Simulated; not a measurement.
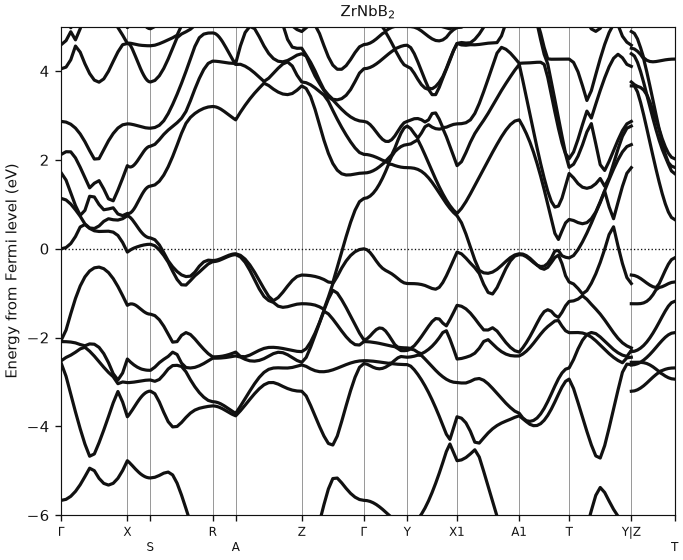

Band structure. Energies are counted from the Fermi level.

The input:

```yaml
crystal:
  lattice:
    - [3.192974, 0.0, 0.0]
    - [0.0, 1.713426, 4.591956]
    - [0.0, -1.713426, 4.591956]
  atoms:
    - { symbol: Nb, position: [0.5, 0.861774, 0.861774] }
    - { symbol: Zr, position: [0.0, 0.148371, 0.148371] }
    - { symbol: B, position: [0.0, 0.44188, 0.44188] }
    - { symbol: B, position: [0.5, 0.547974, 0.547974] }
hamiltonian:
  xc: pbesol
  pseudopotentials: { kind: paw }
kpoints:
  mp_grid: { grid: [8, 8, 8] }
  band_path:
    path:
      - [[0.0, 0.0, 0.0], [0.0, 0.2848076961, -0.2848076961], [0.0, 0.0, -0.5], [-0.5, 0.0, -0.5], [-0.5, 0.2848076961, -0.2848076961], [-0.5, 0.0, 0.0], [0.0, 0.0, 0.0], [0.0, -0.5, -0.5], [0.0, -0.2848076961, -0.7151923039], [-0.5, -0.2848076961, -0.7151923039], [-0.5, -0.5, -0.5], [0.0, -0.5, -0.5]]
      - [[-0.5, 0.0, 0.0], [-0.5, -0.5, -0.5]]
    npoints: 14
scf:
  occupations: { method: fermi_dirac, width: 0.05 }
  n_extra_bands: 10
output:
  forces: true
  stress: true
  eigenvalues: true
  fatbands: true
```

System: ZrNbB2, space group Amm2 (No. 38), 4 atoms in the primitive cell.

Level of theory: PBEsol, built-in PAW, no spin polarisation, no spin-orbit coupling, 8×8×8 k mesh, 420 eV cutoff, Fermi-Dirac smearing of 0.05 eV.

Is there a gap at the Fermi level?

A metal: bands cross the Fermi level along this path.

Which levels at T lie nearest to the Fermi level?

At T the nearest levels lie 0.21 eV below and 0.66 eV above the Fermi level.

The PAW data sets were made with another functional. The cell is at −6 GPa in this functional. The cell comes from a database of computed structures, and whether it is the stable form of this composition wasn't checked. Bands are joined in order of energy, so crossings between the computed points show as kinks or gaps. In reduced coordinates of the cell that was run, X is (0, 0.285, −0.285), S is (0, 0, −0.5), R is (−0.5, 0, −0.5), A is (−0.5, 0.285, −0.285), Z is (−0.5, 0, 0), Y is (0, −0.5, −0.5), X1 is (0, −0.285, −0.715), A1 is (−0.5, −0.285, −0.715) and T is (−0.5, −0.5, −0.5).

The PBEsol band structure behind this (4 atoms in its input) took 26 s of wall time on 2 threads of Arm Neoverse N1, with a peak memory of 0.45 GiB. Launch command: `dft run input.yaml --threads 2 --pin off --max-ram 5632MiB --backend cpu --events-out ev --progress --plain --runs-dir out`. The host was shared, so the time is rough. The program was a development build.
